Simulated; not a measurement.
# V_N-Cd_Al in AlN (P6_3mc), charge 0

How does the lattice of AlN (P6_3mc) respond to V_N-Cd_Al at charge 0, and which states lie at the filling edge? The model is a cell of 72 host atoms with 1 site emptied and Cd put on another atom's site.

Program: an electronic-structure code. Level of theory: plane-wave PAW DFT, r2SCAN; relaxation and single points of a defect supercell. Results are calculated unless marked as measured.

### Step 1. The structure

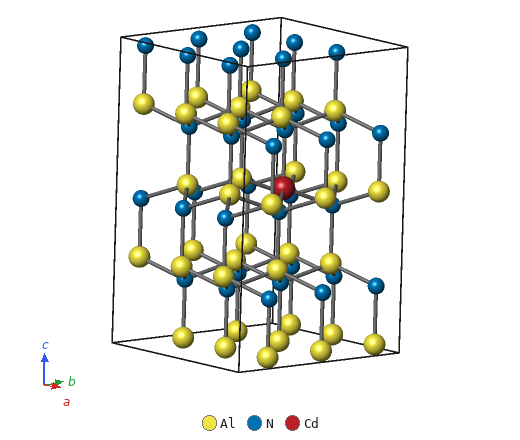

Start, viewed slightly off an axis; aluminium yellow, nitrogen blue, cadmium red.

The cell holds 71 atoms: 35 Al, 35 N and 1 Cd. Cell: a = 9.320 Å, b = 9.320 Å, c = 9.956 Å, α = 90.0°, β = 90.0°, γ = 120.0°. It derives from AlN (space group P6_3mc). Nearest the centre at fractional (0.667, 0.500, 0.470): Cd57 at 0.94 Å, Al33 at 2.37 Å, N63 at 2.37 Å, Al26 at 2.39 Å, N66 at 2.39 Å, N58 at 2.39 Å, Al34 at 2.39 Å, N59 at 2.92 Å.

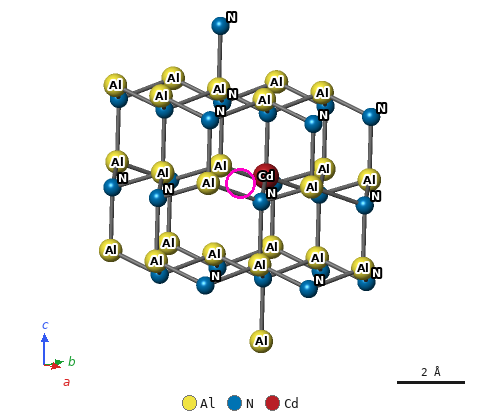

The atoms within 5 Å of the centre. A ring marks the centre wherever it is empty.

As a file:

```xyz
71
Lattice="9.3196 0.0000 0.0000 -4.6598 8.0710 0.0000 0.0000 0.0000 9.9565" Properties=species:S:1:pos:R:3 pbc="T T T"
Al    1.5533    0.8968    2.4852
Al    0.0000    1.7936    4.9743
N     1.5533    0.8968    4.3848
N     0.0000    1.7936    1.8957
Al    1.5533    0.8968    7.4634
Al    0.0000    1.7936    9.9525
N     1.5533    0.8968    9.3631
N     0.0000    1.7936    6.8739
Al    0.0000    3.5871    2.4852
Al   -1.5533    4.4839    4.9743
N     0.0000    3.5871    4.3848
N    -1.5533    4.4839    1.8957
Al    0.0000    3.5871    7.4634
Al   -1.5533    4.4839    9.9525
N     0.0000    3.5871    9.3631
N    -1.5533    4.4839    6.8739
Al   -1.5533    6.2774    2.4852
Al   -3.1065    7.1742    4.9743
N    -1.5533    6.2774    4.3848
N    -3.1065    7.1742    1.8957
Al   -1.5533    6.2774    7.4634
Al   -3.1065    7.1742    9.9525
N    -1.5533    6.2774    9.3631
N    -3.1065    7.1742    6.8739
Al    4.6598    0.8968    2.4852
Al    3.1065    1.7936    4.9743
N     4.6598    0.8968    4.3848
N     3.1065    1.7936    1.8957
Al    4.6598    0.8968    7.4634
Al    3.1065    1.7936    9.9525
N     4.6598    0.8968    9.3631
N     3.1065    1.7936    6.8739
Al    3.1065    3.5871    2.4852
Al    1.5533    4.4839    4.9743
N     1.5533    4.4839    1.8957
Al    3.1065    3.5871    7.4634
Al    1.5533    4.4839    9.9525
N     3.1065    3.5871    9.3631
N     1.5533    4.4839    6.8739
Al    1.5533    6.2774    2.4852
Al    0.0000    7.1742    4.9743
N     1.5533    6.2774    4.3848
N     0.0000    7.1742    1.8957
Al    1.5533    6.2774    7.4634
Al    0.0000    7.1742    9.9525
N     1.5533    6.2774    9.3631
N     0.0000    7.1742    6.8739
Al    7.7663    0.8968    2.4852
Al    6.2130    1.7936    4.9743
N     7.7663    0.8968    4.3848
N     6.2130    1.7936    1.8957
Al    7.7663    0.8968    7.4634
Al    6.2130    1.7936    9.9525
N     7.7663    0.8968    9.3631
N     6.2130    1.7936    6.8739
Al    6.2130    3.5871    2.4852
Cd    4.6598    4.4839    4.9743
N     6.2130    3.5871    4.3848
N     4.6598    4.4839    1.8957
Al    6.2130    3.5871    7.4634
Al    4.6598    4.4839    9.9525
N     6.2130    3.5871    9.3631
N     4.6598    4.4839    6.8739
Al    4.6598    6.2774    2.4852
Al    3.1065    7.1742    4.9743
N     4.6598    6.2774    4.3848
N     3.1065    7.1742    1.8957
Al    4.6598    6.2774    7.4634
Al    3.1065    7.1742    9.9525
N     4.6598    6.2774    9.3631
N     3.1065    7.1742    6.8739
```

The host's dielectric constants go in as inputs: (4.49, 4.49, 4.72) for the electrons alone, (8.15, 8.15, 9.65) with the ions, computed on the host (DFPT, PBEsol, on the r2SCAN cell), and a cell off the functional's own equilibrium shifts the ionic part.

The cell's shortest repeat is 9.3 Å.

Spin is on, and the cell's moment is fixed at 2 μB.

### Step 2. Relaxing the atoms, r2SCAN

Each atom starts 0.05 Å or so off its site in a random direction: a symmetric start keeps its symmetry, and would miss off-centre moves and Jahn–Teller distortions. Forces are taken at one point at (¼, ¼, ¼). The moment is locked at 2 μB to get this spin state; other moments, where tried, are runs of their own.

File q0_M2.relax/input.yaml:

```yaml
crystal:
  lattice:
    - [3.10652185, 3.0e-08, 0.0]
    - [-1.55326095, 2.69032682, 0.0]
    - [0.0, 0.0, 4.97823886]
  atoms:
    - { symbol: Al, position: [0.66666667, 0.33333333, 0.49920333] }
    - { symbol: Al, position: [0.33333333, 0.66666667, 0.99920333] }
    - { symbol: "N", position: [0.66666667, 0.33333333, 0.88079667] }
    - { symbol: "N", position: [0.33333333, 0.66666667, 0.38079667] }
  supercell: [3, 3, 2]
  defects: [{ vacancy: 34 }, { substitution: { at: 57, symbol: Cd } }]
basis:
  ecutwfc: 500
  xc_grid: 2
hamiltonian:
  xc: r2scan
  pseudopotentials: { kind: paw, paw: { folder: soft_1 } }
kpoints:
  mp_grid: { grid: [1, 1, 1], shift: [0.25, 0.25, 0.25] }
magnetization:
  spin_polarized: true
  initial_magnetization: 2
  spin_locking: { lock_magnetization: hard }
scf:
  occupations: { method: fixed }
  max_iter: 80
output:
  forces: true
  charged_corrections:
    epsilon: [4.49, 4.49, 4.72]
    static_epsilon: [8.15, 8.15, 9.65]
    defect_position: [0.666667, 0.5, 0.47]
relax:
  f_tol: 0.02
  max_steps: 80
  random_displacement: { amplitude: 0.05, seed: 3998 }
checkpoint:
  write: "../q0_M2.relax.run"
  compress: false
  write_wavefunctions: true
  write_every: 100000
```

The run is started by

```bash
$ dft run input.yaml --threads 8 --pin off --max-ram 15073MiB --backend cpu --events-out ev --progress --plain --runs-dir out
```

Numbers of over 12 decimals in the logs are rounded to 6 here.

Log:

```text
[... repeated set-up lines and file paths are left out, and long positions are rounded to six places ...]
Warning: This run holds its total moment fixed (magnetization.spin_locking.lock_magnetization: hard) and mixes its density by anderson or broyden (scf.mixing.algorithm, typed or taken by auto). [...]
Engine: dft, aarch64-unknown-linux-gnu
Pseudopotentials: kind: paw
Pseudopotential: Al, paw, valence charge 3, recommended cutoff 500 eV (meta_gga), soft_1/Al.paw
Pseudopotential: N, paw, valence charge 5, recommended cutoff 500 eV (meta_gga), soft_1/N.paw
Pseudopotential: Cd, paw, valence charge 20, recommended cutoff 500 eV (meta_gga), soft_1/Cd.paw
Functional definition: r2SCAN
  parameter k0 = 0.174
  parameter k1 = 0.065
  parameter a1 = 4.9479
  exchange = r2scan_x(k0 = k0, k1 = k1, a1 = a1)
  correlation = r2scan_c
Crystal: 71 atoms, lattice volume = 748.907 Å³
Basis set: ecut = 500 eV, 18913 PW (Γ), exchange–correlation on 144×144×150 points (8 copies of the dense FFT grid, shifted against one another)
Bands: 222, of which v1, the nominal top of the filled ones, is band 150 counted from 1 (149 counted from 0)
Symmetry: 1 space group operations
k-points: 1
Non-local potential: Al, projectors of the file, l = 0: 2, l = 1: 2, l = 2: 1
Non-local potential: N, projectors of the file, l = 0: 2, l = 1: 2, l = 2: 1
Non-local potential: Cd, projectors of the file, l = 0: 3, l = 1: 2, l = 2: 2, l = 3: 1
PAW form: soft (Blöchl's): semilocal exchange-correlation on the pseudo side does not see the compensation charge
PAW frozen core: Al, regenerated for the run's functional (the file was generated under x = pbe(κ = 0.804, μ = 0.219515), c = pbe(β = 0.066725))
PAW frozen core: N, regenerated for the run's functional (the file was generated under x = pbe(κ = 0.804, μ = 0.219515), c = pbe(β = 0.066725))
PAW frozen core: Cd, regenerated for the run's functional (the file was generated under x = pbe(κ = 0.804, μ = 0.219515), c = pbe(β = 0.066725))
PAW one-centre angular grid: Al, 302 points (default); XC on 160 Gauss nodes
PAW one-centre angular grid: N, 302 points (default); XC on 160 Gauss nodes
PAW one-centre angular grid: Cd, 590 points (default); XC on 160 Gauss nodes
Initial density: superposition of atomic densities (chi_scale 0.1, normalization cell, long waves kept (reshape's long-wave potential 0.60 eV rms))
Starting moments: Σ|m| = 2 μB on 71 of 71 sites
Initial wavefunctions: pseudopotential atomic-orbital guess
Functional: x = r2scan, c = r2scan; τ floored in thin density (d = 2e-4 eV/Å³)
SCF iter   1: F=—  HF=-40790.788592 eV  |F-HF|=—  |Δ(HF+E_count)|=         —  Δρ=6.69e-2 (↑6.62e-2 ↓6.69e-2)  dr2=1.69e2  dr2_τ=4.67e0  dr2_m=1.46e-1  M=2.000 μB ∫|m|=2.008 μB  β_m=1.20  ethr=3.10e-3  ⟨swp⟩=4.0  Hψ=1420  notcnv=0  defer=138
preconditioner: auto → Resta (q_TF=auto, 2.342 Å⁻¹)  ε∞=3.3  [insulator: Δε(μ)=0.229 eV  Ē_g=15.296 eV  n_scr=162 (ndim 8)  ℏωp=23.2 eV  f_vac=0.000  ε∞_Penn≈3.3]
spin=Collinear: Resta preconditioning applied to the charge; magnetization (m = ρ↑ − ρ↓) channel mixes plain (no charge-response kernel on spin).
SCF iter   2: F=—  HF=-40757.943646 eV  |F-HF|=—  |Δ(HF+E_count)|=    3.28e1  Δρ=3.44e-2 (↑3.44e-2 ↓3.44e-2)  dr2=4.66e1  dr2_τ=3.70e-1  dr2_m=5.65e-3  M=2.000 μB ∫|m|=2.114 μB  β_m=1.20  ethr=3.10e-3  ⟨swp⟩=3.0  Hψ=774  notcnv=0  defer=139  κ⁻¹=1.0e0(r=1)
SCF iter   3: F=—  HF=-40752.905436 eV  |F-HF|=—  |Δ(HF+E_count)|=    5.04e0  Δρ=1.75e-2 (↑1.75e-2 ↓1.74e-2)  dr2=5.94e0  dr2_τ=5.99e-2  dr2_m=1.90e-2  M=2.000 μB ∫|m|=2.125 μB  β_m=1.20  ethr=3.10e-3  ⟨swp⟩=3.0  Hψ=691  notcnv=0  defer=139  κ⁻¹=6.4e-2(r=2)
SCF iter   4: F=—  HF=-40753.666294 eV  |F-HF|=—  |Δ(HF+E_count)|=   7.61e-1  Δρ=1.20e-2 (↑1.20e-2 ↓1.18e-2)  dr2=2.30e0  dr2_τ=3.01e-2  dr2_m=1.19e-2  M=2.000 μB ∫|m|=2.119 μB  β_m=1.20  ethr=1.98e-3  ⟨swp⟩=3.0  Hψ=502  notcnv=0  defer=139  κ⁻¹=8.1e-3(r=3)
SCF iter   5: F=—  HF=-40753.656632 eV  |F-HF|=—  |Δ(HF+E_count)|=   9.66e-3  Δρ=3.98e-3 (↑3.81e-3 ↓3.98e-3)  dr2=3.78e-1  dr2_τ=4.74e-1  dr2_m=1.33e-2  M=2.000 μB ∫|m|=2.169 μB  β_m=1.20  ethr=7.68e-4  ⟨swp⟩=3.5  Hψ=614  notcnv=0  defer=139  κ⁻¹=2.2e-3(r=4)
SCF iter   6: F=—  HF=-40753.993991 eV  |F-HF|=—  |Δ(HF+E_count)|=   3.37e-1  Δρ=3.13e-3 (↑3.13e-3 ↓2.68e-3)  dr2=2.72e-1  dr2_τ=5.91e-3  dr2_m=4.01e-3  M=2.000 μB ∫|m|=2.131 μB  β_m=1.20  ethr=1.26e-4  ⟨swp⟩=3.0  Hψ=536  notcnv=0  defer=140  κ⁻¹=1.1e-3(r=5)
SCF iter   7: F=—  HF=-40754.019490 eV  |F-HF|=—  |Δ(HF+E_count)|=   2.55e-2  Δρ=2.29e-3 (↑2.29e-3 ↓1.87e-3)  dr2=1.76e-1  dr2_τ=1.16e-3  dr2_m=7.40e-4  M=2.000 μB ∫|m|=2.115 μB  β_m=1.20  ethr=9.07e-5  ⟨swp⟩=3.5  Hψ=538  notcnv=0  defer=140  κ⁻¹=2.6e-4(r=6)
SCF iter   8: F=—  HF=-40753.999066 eV  |F-HF|=—  |Δ(HF+E_count)|=   2.04e-2  Δρ=1.31e-3 (↑1.05e-3 ↓1.31e-3)  dr2=5.33e-2  dr2_τ=1.97e-4  dr2_m=4.06e-4  M=2.000 μB ∫|m|=2.120 μB  β_m=1.20  ethr=5.86e-5  ⟨swp⟩=3.0  Hψ=684  notcnv=0  defer=140  κ⁻¹=1.4e-4(r=7)
SCF iter   9: F=—  HF=-40754.001745 eV  |F-HF|=—  |Δ(HF+E_count)|=   2.68e-3  Δρ=5.08e-4 (↑4.82e-4 ↓5.08e-4)  dr2=7.70e-3  dr2_τ=3.97e-5  dr2_m=4.83e-4  M=2.000 μB ∫|m|=2.120 μB  β_m=1.20  ethr=1.78e-5  ⟨swp⟩=3.0  Hψ=535  notcnv=0  defer=140  κ⁻¹=4.7e-5(r=8)
SCF iter  10: F=—  HF=-40754.007712 eV  |F-HF|=—  |Δ(HF+E_count)|=   5.97e-3  Δρ=3.99e-4 (↑3.99e-4 ↓2.40e-4)  dr2=3.20e-3  dr2_τ=1.42e-5  dr2_m=2.69e-4  M=2.000 μB ∫|m|=2.115 μB  β_m=1.20  ethr=2.57e-6  ⟨swp⟩=3.0  Hψ=710  notcnv=0  defer=140  κ⁻¹=4.6e-5(r=8)
SCF iter  11: F=—  HF=-40754.009600 eV  |F-HF|=—  |Δ(HF+E_count)|=   1.89e-3  Δρ=3.22e-4 (↑3.22e-4 ↓1.56e-4)  dr2=2.08e-3  dr2_τ=6.55e-6  dr2_m=1.35e-4  M=2.000 μB ∫|m|=2.116 μB  β_m=1.20  ethr=1.07e-6  ⟨swp⟩=3.0  Hψ=568  notcnv=0  defer=140  κ⁻¹=9.2e-5(r=8)
SCF iter  12: F=—  HF=-40754.010117 eV  |F-HF|=—  |Δ(HF+E_count)|=   5.17e-4  Δρ=2.12e-4 (↑2.12e-4 ↓1.19e-4)  dr2=9.90e-4  dr2_τ=2.86e-6  dr2_m=5.08e-5  M=2.000 μB ∫|m|=2.118 μB  β_m=1.20  ethr=6.95e-7  ⟨swp⟩=2.5  Hψ=532  notcnv=0  defer=140  κ⁻¹=4.3e-5(r=8)
SCF iter  13: F=—  HF=-40754.010310 eV  |F-HF|=—  |Δ(HF+E_count)|=   1.93e-4  Δρ=7.44e-5 (↑7.44e-5 ↓6.72e-5)  dr2=1.40e-4  dr2_τ=6.90e-7  dr2_m=9.36e-6  M=2.000 μB ∫|m|=2.118 μB  β_m=1.20  ethr=3.30e-7  ⟨swp⟩=3.0  Hψ=607  notcnv=0  defer=140  κ⁻¹=1.6e-4(r=8)
SCF iter  14: F=—  HF=-40754.010422 eV  |F-HF|=—  |Δ(HF+E_count)|=   1.12e-4  Δρ=5.28e-5 (↑5.28e-5 ↓3.25e-5)  dr2=5.96e-5  dr2_τ=2.24e-7  dr2_m=3.97e-6  M=2.000 μB ∫|m|=2.118 μB  β_m=1.20  ethr=4.68e-8  ⟨swp⟩=2.5  Hψ=608  notcnv=0  defer=140  κ⁻¹=1.2e-4(r=8)
[...]
relax step   5: F+E_penalty+E_count = -40758.64147607 eV  Δ(F+E_penalty+E_count) = -1.943e-2 eV  max|allowed force component| = 6.858e-2 eV/Å  Δτ_max = 0.0253 Å  (7 SCF iters, dr2 threshold 8.12e-6 eV, accepted)
relax step   6: F+E_penalty+E_count = -40758.64341822 eV  Δ(F+E_penalty+E_count) = -1.942e-3 eV  max|allowed force component| = 3.132e-2 eV/Å  Δτ_max = 0.0077 Å  (9 SCF iters, accepted)
SCF iter   1: F=—  HF=-40758.644368 eV  |F-HF|=—  |Δ(HF+E_count)|=         —  Δρ=2.03e-4 (↑2.03e-4 ↓1.63e-4)  dr2=9.20e-4  dr2_τ=8.80e-4  dr2_m=3.73e-5  M=2.000 μB ∫|m|=2.123 μB  β_m=1.20  ethr=3.84e-6  ⟨swp⟩=5.0  Hψ=862  notcnv=0  defer=140
SCF iter   2: F=—  HF=-40758.644649 eV  |F-HF|=—  |Δ(HF+E_count)|=   2.81e-4  Δρ=1.52e-4 (↑1.52e-4 ↓1.27e-4)  dr2=6.03e-4  dr2_τ=1.99e-6  dr2_m=5.61e-6  M=2.000 μB ∫|m|=2.123 μB  β_m=1.20  ethr=3.07e-7  ⟨swp⟩=2.0  Hψ=764  notcnv=0  defer=140  κ⁻¹=1.0e0(r=1)
SCF iter   3: F=—  HF=-40758.644616 eV  |F-HF|=—  |Δ(HF+E_count)|=   3.21e-5  Δρ=9.67e-5 (↑9.67e-5 ↓9.28e-5)  dr2=2.91e-4  dr2_τ=1.06e-6  dr2_m=1.63e-7  M=2.000 μB ∫|m|=2.123 μB  β_m=1.20  ethr=2.01e-7  ⟨swp⟩=2.0  Hψ=533  notcnv=0  defer=138  κ⁻¹=8.6e-2(r=2)
SCF iter   4: F=—  HF=-40758.644602 eV  |F-HF|=—  |Δ(HF+E_count)|=   1.42e-5  Δρ=5.12e-5 (↑3.41e-5 ↓5.12e-5)  dr2=4.98e-5  dr2_τ=2.46e-7  dr2_m=1.47e-6  M=2.000 μB ∫|m|=2.123 μB  β_m=1.20  ethr=9.69e-8  ⟨swp⟩=2.0  Hψ=530  notcnv=0  defer=136  κ⁻¹=1.3e-2(r=3)
SCF iter   5: F=—  HF=-40758.644079 eV  |F-HF|=—  |Δ(HF+E_count)|=   5.23e-4  Δρ=1.29e-5 (↑1.24e-5 ↓1.29e-5)  dr2=4.68e-6  dr2_τ=3.68e-8  dr2_m=5.30e-8  M=2.000 μB ∫|m|=2.123 μB  β_m=1.20  ethr=1.66e-8  ⟨swp⟩=2.5  Hψ=568  notcnv=0  defer=138  κ⁻¹=1.3e-3(r=4)
SCF iter   6: F=—  HF=-40758.644080 eV  |F-HF|=—  |Δ(HF+E_count)|=   7.36e-7  Δρ=7.07e-6 (↑7.07e-6 ↓6.94e-6)  dr2=1.30e-6  dr2_τ=8.36e-9  dr2_m=1.81e-8  M=2.000 μB ∫|m|=2.123 μB  β_m=1.20  ethr=1.56e-9  ⟨swp⟩=2.0  Hψ=530  notcnv=0  defer=138  κ⁻¹=6.4e-4(r=5)
SCF iter   7: F=—  HF=-40758.644080 eV  |F-HF|=—  |Δ(HF+E_count)|=   3.91e-7  Δρ=3.47e-6 (↑3.36e-6 ↓3.47e-6)  dr2=2.35e-7  dr2_τ=2.18e-9  dr2_m=3.35e-9  M=2.000 μB ∫|m|=2.123 μB  β_m=1.20  ethr=4.33e-10  ⟨swp⟩=2.0  Hψ=530  notcnv=0  defer=138  κ⁻¹=1.2e-4(r=6)
SCF iter   8: F=-40758.644080 eV  HF=-40758.644080 eV  |F-HF|=2.04e-8  |Δ(HF+E_count)|=   1.59e-7  Δρ=1.35e-6 (↑1.35e-6 ↓1.35e-6)  dr2=3.62e-8  dr2_τ=3.54e-10  dr2_m=4.86e-10  M=2.000 μB ∫|m|=2.123 μB  ethr=3.33e-11  ⟨swp⟩=3.5  Hψ=1051  notcnv=0
SCF 7 converged in 8 iterations: F = -40758.644080 eV  dr2 = 3.62e-8
relax step   7: F+E_penalty+E_count = -40758.64408038 eV  Δ(F+E_penalty+E_count) = -6.622e-4 eV  max|allowed force component| = 1.609e-2 eV/Å  Δτ_max = 0.0071 Å  (8 SCF iters, accepted)
NSCF: frozen V_eff on 1 k-points
the band table was solved once a step of the walk had ended and its energy, with any forces and stress, was formed, with the checks that follow a solve (2398 applications of the Hamiltonian). They found nothing against the state; [...]
iter 1 solved again at ethr=1.21e-11 eV; its pass at ethr=3.10e-3 eV (dr2=3.63e-8 eV) is discarded
SCF iter   1: F=—  HF=-40758.644080 eV  |F-HF|=—  |Δ(HF+E_count)|=         —  Δρ=1.36e-6 (↑1.36e-6 ↓1.35e-6)  dr2=3.63e-8  dr2_τ=3.54e-10  dr2_m=4.86e-10  M=2.000 μB ∫|m|=2.123 μB  β_m=1.20  ethr=1.21e-11  ⟨swp⟩=1.0  Hψ=1238  notcnv=0
SCF iter   2: F=-40758.644080 eV  HF=-40758.644080 eV  |F-HF|=1.38e-8  |Δ(HF+E_count)|=   1.21e-8  Δρ=9.95e-7 (↑9.95e-7 ↓9.67e-7)  dr2=2.07e-8  dr2_τ=1.63e-10  dr2_m=5.16e-11  M=2.000 μB ∫|m|=2.123 μB  ethr=1.21e-11  ⟨swp⟩=2.5  Hψ=859  notcnv=0
SCF 8 converged in 2 iterations: F = -40758.644080 eV  dr2 = 2.07e-8
NSCF: frozen V_eff on 1 k-points
the band table was solved once a step of the walk had ended and its energy, with any forces and stress, was formed, with the checks that follow a solve (1577 applications of the Hamiltonian). They found nothing against the state; [...]
SCF converged after 2 iterations
Stability not checked: this state was not tested for a lower state beside it, because the mixer in use, unlike msr1, does not test its closes by its own steps (another_mixer; see scf.mixing.algorithm and scf.lower_state_search)
Magnetization: 2.0000 μB (151.0000 up, 149.0000 down)
Absolute magnetization: 2.1357 μB (∫|ρ↑−ρ↓|, with the PAW one-centre terms)
Spin contamination: 0.0086 ħ² per cell (⟨S²⟩ above its minimum at these occupations)
Per-site moments (μB) at R_I (Å): [(8.783224046657132e-5, 0.777200), (7.037097080741557e-5, 0.777490), (0.047989, 0.761260), [... 68 left out ...]
Free energy (F): -40758.644080 eV
Harris-Foulkes:  -40758.644080 eV  (|F-HF|=1.38e-8)
Internal energy: -40758.644080 eV  (E = F + TS)
E sigma→0 (E₀):  -40758.644080 eV
Fermi energy:    9.618328 (↑ 10.611290, ↓ 7.425773) eV
--- Per-component energies (eV) ---
  E_band       = -65.841944
  E_kinetic    = 5969.881710
  E_local      = -11998.118721  (includes V_loc(G=0)·N_el)
  E_nonlocal   = 1650.851148
  E_hartree    = 4930.864255
  E_xc         = -3521.316805
  E_vxc        = -4346.382345  (∫ρ·V_xc dr)
  E_paw        = -25295.651986  (= ΣΔE_a)
  E_vpaw       = -1439.040313  (= ΣTr[D̂ρ^β])
  E_aug_tail   = 0.000322  (compensation charges beyond the density's cutoff)
  E_vtau       = 235.238014  (kinetic-family band-sum trace: ∫τ·v_τ [+ j·A + Jᵃ·Aᵃ] dr)
  E_ewald      = -12491.450687
  E_core_change = -3.703316  (= ΣΔE_core)
  E_smearing   = -0.000000  (= −TS)
  E_closure    = 0.000000  (closes the sum)
  Σ components = -40758.644080   (vs F -40758.644080, Δ=0.00e0)
--- Forces (eV/Å), atoms counted from 1 ---
  atom   1  Al     0.00053760    -0.00199516    -0.00152048
  atom   2  Al    -0.00276070    -0.00173118     0.00093909
  [... 23 atoms left out ...]
  atom  26  Al     0.00604912     0.00186190     0.00285736
  [... 6 atoms left out ...]
  atom  33  Al    -0.01211369     0.00616963     0.00344171
  atom  34  Al     0.01610901     0.00519072    -0.00691326
  [... 1 atom left out ...]
  atom  36  Al    -0.00110367    -0.00430858    -0.00417088
  [... 20 atoms left out ...]
  atom  57  Cd     0.00285141    -0.00051273     0.00745600
  atom  58  N     -0.01144768     0.00137388    -0.00042129
  atom  59  N      0.00630188    -0.00587256     0.00685721
  [... 3 atoms left out ...]
  atom  63  N     -0.00332209     0.00192522    -0.00433176
  atom  64  Al    -0.00194216    -0.00080487     0.00574028
  [... 1 atom left out ...]
  atom  66  N     -0.00407631    -0.00545440    -0.00739119
  [... 5 atoms left out ...]
  max |Σ_I F_I| component: 6.65e-3 eV/Å
--- Band table (eV) ---
  k-point 0 ↑: bands = ["-96.1472", "-56.3546", "-56.2777", "-56.2497", [... 214 left out ...] "17.9518", "18.0480", "18.0929", "18.1772"]
  k-point 0 ↓: bands = ["-96.0929", "-56.2807", "-56.2615", "-56.1925", [... 214 left out ...] "17.9931", "18.1023", "18.1579", "18.2399"]
--- Relaxed structure (7 steps of the walk, 7 accepted, 0 SCFs on fresh bases) ---
  F+E_penalty+E_count = -40758.64408038 eV   max|allowed force component| = 1.609e-2 eV/Å
  atoms:
    - { symbol: Al, position: [0.223895, 0.112542, 0.250641] }
    - { symbol: Al, position: [0.110648, 0.221262, 0.500100] }
    [... 23 atoms left out ...]
    - { symbol: Al, position: [0.431479, 0.210028, 0.514121] }
    [... 6 atoms left out ...]
    - { symbol: Al, position: [0.568311, 0.454302, 0.223586] }
    - { symbol: Al, position: [0.436140, 0.554452, 0.509185] }
    [... 1 atom left out ...]
    - { symbol: Al, position: [0.550732, 0.440596, 0.754596] }
    [... 20 atoms left out ...]
    - { symbol: Cd, position: [0.739435, 0.536827, 0.482479] }
    - { symbol: N, position: [0.897586, 0.433819, 0.432669] }
    - { symbol: N, position: [0.791859, 0.562337, 0.179698] }
    [... 3 atoms left out ...]
    - { symbol: N, position: [0.771356, 0.551361, 0.707354] }
    - { symbol: Al, position: [0.893264, 0.782701, 0.246810] }
    [... 1 atom left out ...]
    - { symbol: N, position: [0.898672, 0.799495, 0.432085] }
    [... 5 atoms left out ...]
```

Elapsed: 97 s, on 8 threads of Arm Neoverse V2, shared host; peak memory 2.8 GiB; 12 min of CPU time.

(Part 1 of 2 ends here.)

[Logs are printed without paths, hosts, clocks, repeated set-up lines and the standing remarks that a program may print on its own settings, such as how far it seeks lower states.]

[Hosts, paths, dates, database ids (printed as entryN), source tags and the programs' standing remarks are cut or masked in the printed files.]

[A defect's name tells the site on which it was built; relaxed atoms can leave that site.]

[For some hosts the program warned that the k-mesh of the response run may be too coarse for force constants and the static dielectric constant; such warnings are not shown here.]
